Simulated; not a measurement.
**Simulated XPS, UPS and emission spectra of Rb2ThSi3O9**

What would valence photoemission of Rb2ThSi3O9 look like, and what sets its shape? Spin–orbit coupling is left out of the bands throughout.

Main program and level: unnamed code; DFT, PBE, plane-wave PAW, default files, scalar-relativistic, in the first sound run; inputs show where later runs differ.

## 1. Set-up

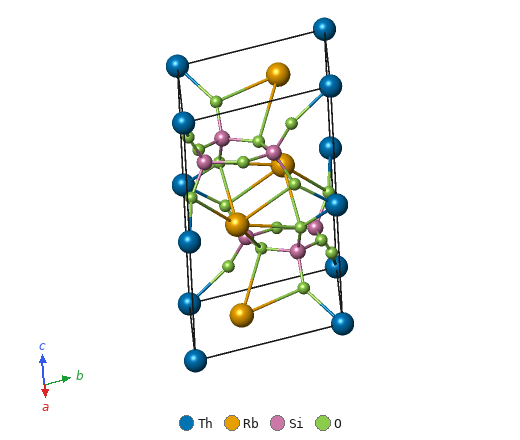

Start, viewed slightly off an axis; thorium blue, rubidium orange, silicon pink, oxygen green. Bonds to atoms that aren't drawn are left out. Some periodic images of atoms are drawn too.

## 2. Self-consistent run, DOS and bands

First the ground state, then the DOS by atom and shell, which the cross sections turn into spectra. The DOS is taken on a denser mesh than the density.

The input, input.yaml:

```yaml
crystal:
  lattice:
    - [7.3064, 0.0, 0.0]
    - [-3.6532, 6.3275280102, 0.0]
    - [0.0, 0.0, 10.604]
  atoms:
    - { symbol: Th, position: [0.0, 0.0, 0.5] }
    - { symbol: Th, position: [0.0, 0.0, 0.0] }
    - { symbol: Rb, position: [0.6666666667, 0.3333333333, 0.44068] }
    - { symbol: Rb, position: [0.3333333333, 0.6666666667, 0.94068] }
    - { symbol: Rb, position: [0.3333333333, 0.6666666667, 0.55932] }
    - { symbol: Rb, position: [0.6666666667, 0.3333333333, 0.05932] }
    - { symbol: Si, position: [0.7325, 0.134, 0.75] }
    - { symbol: Si, position: [0.134, 0.4015, 0.25] }
    - { symbol: Si, position: [0.4015, 0.2675, 0.75] }
    - { symbol: Si, position: [0.2675, 0.866, 0.25] }
    - { symbol: Si, position: [0.866, 0.5985, 0.75] }
    - { symbol: Si, position: [0.5985, 0.7325, 0.25] }
    - { symbol: O, position: [0.4931, 0.1032, 0.75] }
    - { symbol: O, position: [0.1032, 0.6101, 0.25] }
    - { symbol: O, position: [0.6101, 0.5069, 0.75] }
    - { symbol: O, position: [0.5069, 0.8968, 0.25] }
    - { symbol: O, position: [0.8968, 0.3899, 0.75] }
    - { symbol: O, position: [0.3899, 0.4931, 0.25] }
    - { symbol: O, position: [0.032, 0.2746, 0.3776] }
    - { symbol: O, position: [0.2746, 0.2426, 0.8776] }
    - { symbol: O, position: [0.2426, 0.968, 0.3776] }
    - { symbol: O, position: [0.968, 0.7254, 0.8776] }
    - { symbol: O, position: [0.7254, 0.7574, 0.3776] }
    - { symbol: O, position: [0.7574, 0.032, 0.8776] }
    - { symbol: O, position: [0.968, 0.7254, 0.6224] }
    - { symbol: O, position: [0.7254, 0.7574, 0.1224] }
    - { symbol: O, position: [0.7574, 0.032, 0.6224] }
    - { symbol: O, position: [0.032, 0.2746, 0.1224] }
    - { symbol: O, position: [0.2746, 0.2426, 0.6224] }
    - { symbol: O, position: [0.2426, 0.968, 0.1224] }
kpoints:
  mp_grid: { grid: [3, 3, 2] }
  band_path:
    path:
      - [[0.0, 0.0, 0.0], [0.5, 0.0, 0.0], [0.333333, 0.333333, 0.0], [0.0, 0.0, 0.0], [0.0, 0.0, 0.5], [0.5, 0.0, 0.5], [0.333333, 0.333333, 0.5], [0.0, 0.0, 0.5]]
      - [[0.5, 0.0, 0.5], [0.5, 0.0, 0.0]]
      - [[0.333333, 0.333333, 0.5], [0.333333, 0.333333, 0.0]]
    npoints: 6
scf:
  occupations: { method: fermi_dirac, width: 0.02 }
  n_extra_bands: 40
hamiltonian:
  xc: pbe
  pseudopotentials: { kind: paw }
output:
  forces: true
  stress: true
  dos:
    projected:
      site_lists:
        Th1: [0, 1]
        Rb3: [2, 3, 4, 5]
        Si7: [6, 7, 8, 9, 10, 11]
        O13: [12, 13, 14, 15, 16, 17]
        O19: [18, 19, 20, 21, 22, 23, 24, 25, 26, 27, 28, 29]
    de: 0.05
    e_range: [-30, 12]
    nscf_kmesh: { grid: [6, 6, 4] }
  fatbands: true
```

On the command line:

```console
$ dft run input.yaml --threads 4 --pin off --max-ram 8192MiB --backend cpu --events-out ev --progress --plain --runs-dir out
```

Numbers of over 12 decimals in the logs are rounded to 6 here.

Log:

```text
Th: projections on atomic orbitals take those of the free atom [Xe 4f14 5d10] 5f0 6s2 6p6 6d2 7s2, of charge +0.00 (hamiltonian.pseudopotentials.projection_atoms); the dataset's partial waves leave at most 9.8e-5 of an orbital's norm unspanned inside its sphere
scf.n_extra_bands = 40 over 96 filled bands (N_el = 192.0): the run solves 136 bands
Engine: dft, aarch64-unknown-linux-gnu
Pseudopotentials: kind: paw
Pseudopotential: Th, paw, valence charge 12, recommended cutoff 420 eV (normal), Th.paw
Pseudopotential: Rb, paw, valence charge 9, recommended cutoff 420 eV (normal), Rb.paw
Pseudopotential: Si, paw, valence charge 4, recommended cutoff 420 eV (normal), Si.paw
Pseudopotential: O, paw, valence charge 6, recommended cutoff 420 eV (normal), O.paw
Functional definition: PBE
  parameter kappa = 0.804
  parameter beta = 0.066725
  exchange = pbe_x(kappa = kappa, mu = beta*pi^2/3)
  correlation = pbe_c(beta = beta)
Crystal: 30 atoms, lattice volume = 490.238 Å³
Basis set: ecut = 420 eV, 9551 PW (Γ), exchange–correlation on 100×100×144 points (8 copies of the dense FFT grid, shifted against one another)
Bands: 136, of which v1, the nominal top of the filled ones, is band 96 counted from 1 (95 counted from 0)
Symmetry: 12 space group operations
Space group: P63/m (ITA 176), of the structure as read, at distance tolerance 7.9e-5 Å
k-points: 6 of 18
Non-local potential: Th, projectors of the file, l = 0: 3, l = 1: 2, l = 2: 2, l = 3: 3
Non-local potential: Rb, projectors of the file, l = 0: 3, l = 1: 2, l = 2: 2
Non-local potential: Si, projectors of the file, l = 0: 2, l = 1: 2, l = 2: 2
Non-local potential: O, projectors of the file, l = 0: 2, l = 1: 2, l = 2: 1
PAW form: soft (Blöchl's): semilocal exchange-correlation on the pseudo side does not see the compensation charge
PAW one-centre angular grid: Th, 590 points (default); XC on 64 Gauss nodes
PAW one-centre angular grid: Rb, 110 points (default); XC on 64 Gauss nodes
PAW one-centre angular grid: Si, 110 points (default); XC on 64 Gauss nodes
PAW one-centre angular grid: O, 110 points (default); XC on 64 Gauss nodes
Initial density: superposition of atomic densities (neutral atoms: chi_scale 0, normalization atom), corrected by the library's trained network
Initial wavefunctions: pseudopotential atomic-orbital guess
Functional: x = pbe(κ = 0.804, μ = 0.219515), c = pbe(β = 0.066725)
SCF iter   1: F=—  HF=-53607.168345 eV  |F-HF|=—  |Δ(HF+E_count)|=         —  Δρ=1.79e-3  dr2=1.20e-2  ethr=1.77e-3  ⟨swp⟩=6.0  Hψ=3692  notcnv=0  defer=83
preconditioner: auto → Resta (q_TF=auto, 2.334 Å⁻¹)  ε∞=3.4  [insulator: Δε(μ)=4.657 eV  Ē_g=14.408 eV  σ=0.020 eV  W_gap=1.00  n_scr=108 (ndim 8)  ℏωp=22.5 eV  f_vac=0.088  D(μ)=0.00/eV (n_scr^D=0)  ε∞_Penn≈3.4]
SCF iter   2: F=—  HF=-53607.175859 eV  |F-HF|=—  |Δ(HF+E_count)|=   7.51e-3  Δρ=8.48e-4  dr2=2.43e-3  ethr=6.25e-6  ⟨swp⟩=2.8  Hψ=1556  notcnv=0  defer=179
SCF iter   3: F=—  HF=-53607.177798 eV  |F-HF|=—  |Δ(HF+E_count)|=   1.94e-3  Δρ=3.04e-4  dr2=4.61e-4  ethr=1.26e-6  ⟨swp⟩=2.2  Hψ=953  notcnv=0  defer=179
SCF iter   4: F=—  HF=-53607.177997 eV  |F-HF|=—  |Δ(HF+E_count)|=   1.98e-4  Δρ=1.05e-4  dr2=6.70e-5  ethr=2.40e-7  ⟨swp⟩=2.0  Hψ=1019  notcnv=0  defer=179
SCF iter   5: F=—  HF=-53607.177797 eV  |F-HF|=—  |Δ(HF+E_count)|=   2.00e-4  Δρ=4.60e-5  dr2=1.25e-5  ethr=3.49e-8  ⟨swp⟩=2.0  Hψ=1050  notcnv=0  defer=183
SCF iter   6: F=—  HF=-53607.177801 eV  |F-HF|=—  |Δ(HF+E_count)|=   3.82e-6  Δρ=1.16e-5  dr2=8.41e-7  ethr=6.49e-9  ⟨swp⟩=2.0  Hψ=1005  notcnv=0  defer=183
SCF iter   7: F=—  HF=-53607.177801 eV  |F-HF|=—  |Δ(HF+E_count)|=   4.23e-7  Δρ=6.89e-6  dr2=1.95e-7  ethr=4.38e-10  ⟨swp⟩=2.0  Hψ=1147  notcnv=0  defer=183
SCF iter   8: F=-53607.177801 eV  HF=-53607.177801 eV  |F-HF|=7.57e-10  |Δ(HF+E_count)|=   2.92e-8  Δρ=2.13e-6  dr2=2.45e-8  ethr=5.21e-11  ⟨swp⟩=12.5  Hψ=4561  notcnv=0
SCF 1 converged in 8 iterations: F = -53607.177801 eV  dr2 = 2.45e-8
  greatest PAW one-centre occupation: 0.980 electrons in one spin orbital (limit 2), on the Th atom at site 1 (counted from 0), in its partial waves of l = 0
NSCF: frozen V_eff on 57 k-points
NSCF: frozen V_eff on 24 k-points
SCF converged after 8 iterations
Free energy (F): -53607.177801 eV
Harris-Foulkes:  -53607.177801 eV  (|F-HF|=7.57e-10)
Internal energy: -53607.177801 eV  (E = F + TS)
E sigma→0 (E₀):  -53607.177801 eV
Fermi energy:    6.860311 eV
--- Per-component energies (eV) ---
  E_band       = -748.462175
  E_kinetic    = 4710.533095
  E_local      = -11636.565770  (includes V_loc(G=0)·N_el)
  E_nonlocal   = 2020.825203
  E_hartree    = 3989.383090
  E_xc         = -2984.329839
  E_vxc        = -2909.801557  (∫ρ·V_xc dr)
  E_paw        = -40502.924375  (= ΣΔE_a)
  E_vpaw       = -912.267869  (= ΣTr[D̂ρ^β])
  E_aug_tail   = 0.045669  (compensation charges beyond the density's cutoff)
  E_ewald      = -9204.144873
  E_smearing   = -0.000000  (= −TS)
  E_closure    = -0.000000  (closes the sum)
  Σ components = -53607.177801   (vs F -53607.177801, Δ=0.00e0)
--- Forces (eV/Å), atoms counted from 1 ---
  atom   1  Th     0.00000000    -0.00000000     0.00000000
  atom   2  Th     0.00000000    -0.00000000     0.00000000
  atom   3  Rb     0.00000000     0.00000000     0.00931610
  atom   4  Rb    -0.00000000     0.00000000     0.00931610
  atom   5  Rb    -0.00000000     0.00000000    -0.00931610
  atom   6  Rb     0.00000000     0.00000000    -0.00931610
  atom   7  Si    -0.06832445     0.02975442     0.00000000
  atom   8  Si    -0.00839414     0.07404792     0.00000000
  atom   9  Si     0.05993031     0.04429349     0.00000000
  atom  10  Si     0.06832445    -0.02975442     0.00000000
  atom  11  Si     0.00839414    -0.07404792     0.00000000
  atom  12  Si    -0.05993031    -0.04429349     0.00000000
  atom  13  O     -0.10959940    -0.52394212     0.00000000
  atom  14  O     -0.50854689    -0.16705520     0.00000000
  atom  15  O     -0.39894749     0.35688692     0.00000000
  atom  16  O      0.10959940     0.52394212     0.00000000
  atom  17  O      0.50854689     0.16705520     0.00000000
  atom  18  O      0.39894749    -0.35688692     0.00000000
  atom  19  O     -0.17692165    -0.31246092     0.57638849
  atom  20  O     -0.35905992    -0.00301182     0.57638849
  atom  21  O     -0.18213827     0.30944910     0.57638849
  atom  22  O      0.17692165     0.31246092     0.57638849
  atom  23  O      0.35905992     0.00301182     0.57638849
  atom  24  O      0.18213827    -0.30944910     0.57638849
  atom  25  O      0.17692165     0.31246092    -0.57638849
  atom  26  O      0.35905992     0.00301182    -0.57638849
  atom  27  O      0.18213827    -0.30944910    -0.57638849
  atom  28  O     -0.17692165    -0.31246092    -0.57638849
  atom  29  O     -0.35905992    -0.00301182    -0.57638849
  atom  30  O     -0.18213827     0.30944910    -0.57638849
  max |Σ_I F_I| component: 5.55e-16 eV/Å
--- Stress (GPa, compression-positive) ---
        4.438895      -0.000000      -0.000000
        0.000000       4.438895      -0.000000
       -0.000000      -0.000000       5.201812
  P = ⅓ Tr σ = 4.6932 GPa (46.932 kbar)
--- Band table (eV; the first three rows and the last of 6) ---
  k-point 0: bands = [... 92 lower, 4.1830, 4.4353, 4.4353, 4.4419, 9.1731, 10.2412, 10.3611, 10.5617, ... 36 higher]
  k-point 1: bands = [... 92 lower, 4.1601, 4.1601, 4.3146, 4.3146, 9.8636, 9.8636, 10.2989, 10.2989, ... 36 higher]
  k-point 2: bands = [... 92 lower, 4.1717, 4.3643, 4.4007, 4.5061, 9.9033, 10.2070, 10.3487, 10.5601, ... 36 higher]
  k-point 5: bands = [... 92 lower, 4.2474, 4.2474, 4.3076, 4.3076, 10.2647, 10.2647, 10.6443, 10.6443, ... 36 higher]
```

Run time: 1.7 min. Hardware: 4 threads of Arm Neoverse V2, shared host; peak memory 2.7 GiB.

The column dr2 measures how far the density is from self-consistency, as an energy; F and HF (Harris–Foulkes) agree once it is small.

This step gave:

- free energy: -53607.1778 eV
- Fermi energy: 6.860 eV
- symmetry operations: 12
- pressure: 4.693 GPa
- gap on the k-mesh: 4.667 eV
- zero of energy: valence-band maximum
- share of occupied states in no projected shell: 0.008 of the occupied states in the window
- gap on the path: 4.652 eV
- least direct gap on the path: 4.731 eV
- valence top on path: 0.0153 eV

Electronic bands along the path, in eV, zero at the valence-band maximum; v1 is the highest filled band, c1 the lowest empty one:

```csv
point,v4,v3,v2,v1,c1,c2,c3,c4
Γ,-0.32,-0.07,-0.07,-0.06,4.67,5.74,5.86,6.06
M,-0.27,-0.17,-0.12,0.01,5.69,5.84,5.90,6.08
K,-0.42,-0.11,-0.11,0.00,5.68,5.84,6.08,6.08
Γ,-0.32,-0.07,-0.07,-0.06,4.67,5.74,5.86,6.06
A,-0.35,-0.35,-0.19,-0.19,5.36,5.36,5.79,5.79
L,-0.26,-0.26,-0.19,-0.19,5.76,5.76,6.13,6.13
H,-0.26,-0.26,-0.20,-0.20,5.76,5.76,6.14,6.14
A,-0.35,-0.35,-0.19,-0.19,5.36,5.36,5.79,5.79
jump to L,-0.26,-0.26,-0.19,-0.19,5.76,5.76,6.13,6.13
M,-0.27,-0.17,-0.12,0.01,5.69,5.84,5.90,6.08
jump to H,-0.26,-0.26,-0.20,-0.20,5.76,5.76,6.14,6.14
K,-0.42,-0.11,-0.11,0.00,5.68,5.84,6.08,6.08
```

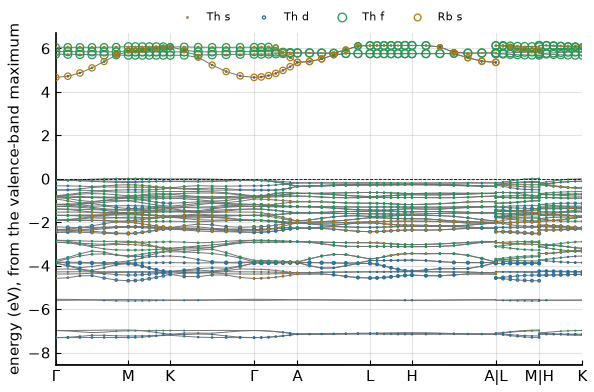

Electronic bands along the path; dots are coloured as in the legend, and their area grows with the weight.

The DOS has structure finer than the step of the table below, so its rows give means over 2 eV, whole bins alone (the curve runs from -26.1 to 8.54 eV). Peaks (eV: height): total -24.6: 80, -17.4: 71.4, -8.7: 130, 6.1: 75.0; O 2p -2.3: 36.3, -1.6: 36.6, -0.9: 41.5, -0.2: 37.4; Rb 4p -8.9: 38.9, -8.7: 126; Si 3p -18.2: 5.69, -17.4: 8.47, -16.6: 5.10, -5.6: 8.41; Th 6d -16.6: 2.61, 6.8: 11.1, 7.1: 15.3, 7.5: 5.80.

* holds the states left over by the projection beside any projected weight of its own. The DOS by E, zero at the valence-band maximum; means over each step; 7 of 14 lines; values in states/eV/cell:

```csv
E (eV),total,O 2p,Rb 4p,Si 3p,Th 6d,O 2s,Rb 5p*
-24,4.00,0.00567,0,0.0291,0.00985,6.2e-4,0
-22,0,0,0,0,0,0,0
-20,2.00,0.0526,4.1e-4,0.123,0.0146,1.27,0
-18,10.1,0.125,0.00388,1.14,0.0387,6.97,0
-16,5.91,0.0826,0.00311,0.696,0.320,4.48,0
-14,6.00,0.637,0.00239,0.155,0.00100,0.869,0
-12,0,0,0,0,0,0,0
-10,0,0,0,0,0,0,0
-8,15.5,2.44,11.7,0.271,0.0621,0.272,0.0377
-6,2.53,1.86,0,0.474,0.00893,0.0410,0.0419
-4,12.3,9.15,0,1.27,0.498,0.621,0.178
-2,23.6,20.6,0,0.642,0.754,0.291,0.525
0,12.1,11.2,0,0.114,0.107,0.0357,0.185
2,0,0,0,0,0,0,0
4,0.0547,0.00119,0,3.1e-4,3.4e-4,0.0110,0.00175
6,18.6,0.848,0,0.552,1.71,0.451,1.16
```

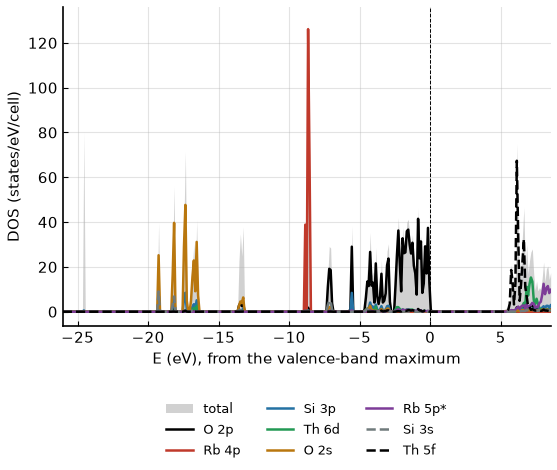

DOS, plotted against E.

This run's widths, added to any smearing of the DOS itself: Gaussian 0.15 eV, Lorentzian 0.2 eV. Table of intensity by binding energy, zero at the valence-band maximum; values in % of the maximum within 13 eV:

```csv
binding energy (eV),21.2 eV,100 eV,900 eV,1486.7 eV,5950 eV
0.0,34.4,34.5,3.06,1.82,0.690
2.5,39.6,38.1,3.95,2.67,1.91
5.0,4.51,4.70,0.716,0.526,0.411
7.5,6.02,7.16,2.43,2.10,1.90
10.0,-,0.598,1.04,1.03,1.10
12.5,-,1.00,0.834,0.915,2.12
15.0,-,0.866,0.605,0.555,0.878
17.5,-,44.1,29.5,24.2,27.1
20.0,-,0.944,0.629,0.508,0.477
22.5,-,0.215,0.234,0.235,0.406
25.0,-,1.30,2.81,3.15,6.53
```

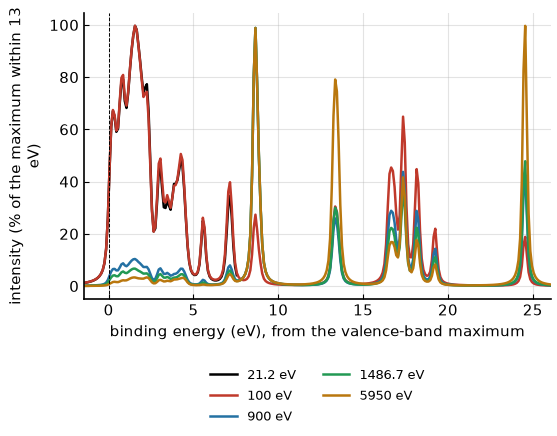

Intensity against binding energy.

Maxima picked by a test of local sharpness, so broad peaks and shoulders can be missing; peaks within 0.45 eV of a curve's cut are left out. Valence peaks, by row, the first 40 of 59 rows:

```csv
photon energy (eV),binding energy (eV),height (% of the maximum within 13 eV),main shell,its share (%)
21.2,7.13,35.25,O 2p,96.23
21.2,5.58,26.17,O 2p,97.55
21.2,4.28,48.71,O 2p,93.53
21.2,3.88,39.68,O 2p,89.99
21.2,3.48,32.96,O 2p,93.65
21.2,3.03,46.65,O 2p,95.63
21.2,2.23,78.33,O 2p,93.07
21.2,1.58,100,O 2p,95.68
21.2,0.8301,80.5,O 2p,97.3
21.2,0.2801,67.26,O 2p,97.46
100,18.18,46.62,O 2s,87.81
100,17.38,66.5,O 2s,86.9
100,16.63,45.54,O 2s,92.13
100,13.38,30.71,Th 6p,43.24
100,8.63,27.65,Rb 4p,88.56
100,7.13,40.63,O 2p,82.96
100,5.58,27.38,O 2p,92.64
100,4.28,51.31,O 2p,88.21
100,3.48,35.04,O 2p,87.5
100,3.03,50.13,O 2p,88.41
100,2.23,75.48,O 2p,95.94
100,1.58,100,O 2p,95.05
100,0.8301,82.19,O 2p,94.67
100,0.2801,67.81,O 2p,96.04
900,24.53,44.3,Rb 4s,99.61
900,19.23,14.99,O 2s,83.08
900,18.18,30,O 2s,87.26
900,17.38,44.79,O 2s,82.5
900,16.63,28.91,O 2s,92.8
900,13.38,26.1,Th 6p,72.81
900,8.63,100,Rb 4p,99.37
900,7.13,8.049,Si 3s,29.36
900,4.28,6.808,O 2p,42.21
900,3.48,5.067,O 2p,38.42
900,3.03,6.931,O 2p,40.6
900,1.53,10.42,O 2p,57.45
900,0.8301,8.81,O 2p,56.08
900,0.3301,6.688,O 2p,60.76
1487,24.53,49.88,Rb 4s,99.68
1487,19.23,11.65,O 2s,80.16
```

The intensity has structure finer than the step of the table below, so its rows give means over 2 eV, whole bins alone (the curve runs from -26.1 to 1.44 eV). Peaks (eV: height): Si K-beta -18.2: 56.8, -17.4: 99.7, -5.6: 55.9, -4.2: 76.8; Si K-beta, E along x -18.2: 77.7, -17.4: 91.8, -5.6: 80.8, -4.3: 64.3; Si K-beta, E along y -18.2: 77.7, -17.4: 91.8, -5.6: 80.8, -4.3: 64.3; Si K-beta, E along z -16.6: 153, -13.4: 39.6, -4.1: 106; Si L2,3 -19.3: 90.5, -18.2: 91.6, -7.2: 97.6, -4.5: 20.7.

Shapes are the site's partial DOS without matrix elements, which overweights lines from ligand s bands. The intensity by emission energy less the core level's binding energy, zero at the valence-band maximum; means over each step; 7 of 9 lines; values in % of the unpolarised maximum:

```csv
emission energy less the core level's binding energy (eV),Si K-beta,"Si K-beta, E along x","Si K-beta, E along y","Si K-beta, E along z","Si L2,3",O K,"O K, E along x"
-24,1.56,1.20,1.20,2.27,0.0293,0.0359,0.0400
-22,0.939,0.990,0.990,0.838,0.0127,0.0247,0.0247
-20,6.95,9.30,9.30,2.25,10.8,0.184,0.195
-18,52.2,57.0,57.0,42.6,13.7,0.474,0.519
-16,32.1,18.6,18.6,59.1,2.19,0.312,0.201
-14,7.53,3.66,3.66,15.3,2.34,1.98,1.62
-12,2.28,1.29,1.29,4.28,0.0187,0.237,0.220
-10,1.87,1.87,1.87,1.88,0.0179,0.244,0.264
-8,10.8,14.3,14.3,3.79,13.7,6.96,9.32
-6,25.4,35.5,35.5,5.26,2.97,7.77,10.8
-4,55.2,45.5,45.5,74.8,5.69,29.8,20.0
-2,31.9,34.8,34.8,26.0,0.825,66.7,69.2
0,7.44,7.80,7.80,6.74,0.0863,36.2,38.6
```

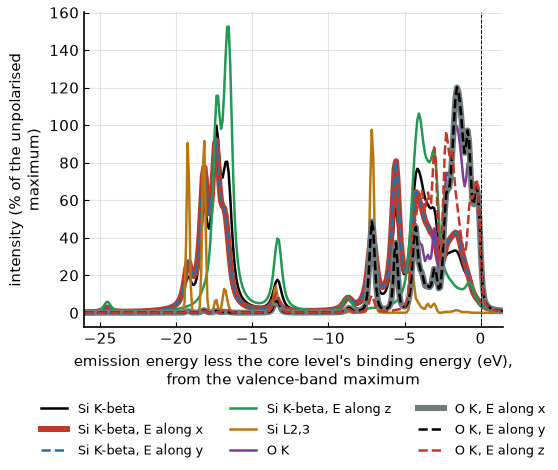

Intensity, plotted against emission energy less the core level's binding energy.

(Continued in part 2 of 3.)

[Logs are printed without paths, hosts, clocks, repeated set-up lines and the standing remarks that a program may print on its own settings, such as how far it seeks lower states.]

[Hosts, paths, dates, database ids (printed as entryN), source tags and the programs' standing remarks are cut or masked in the printed files.]

[Maps of the electrostatic potential energy from the program leave out the sawtooth potential of an applied field or a dipole correction, so their vacuum need not be flat; work functions include it.]

[Peak lists hold at most the 14 tallest peaks of each spectrum; further lines can be left out.]
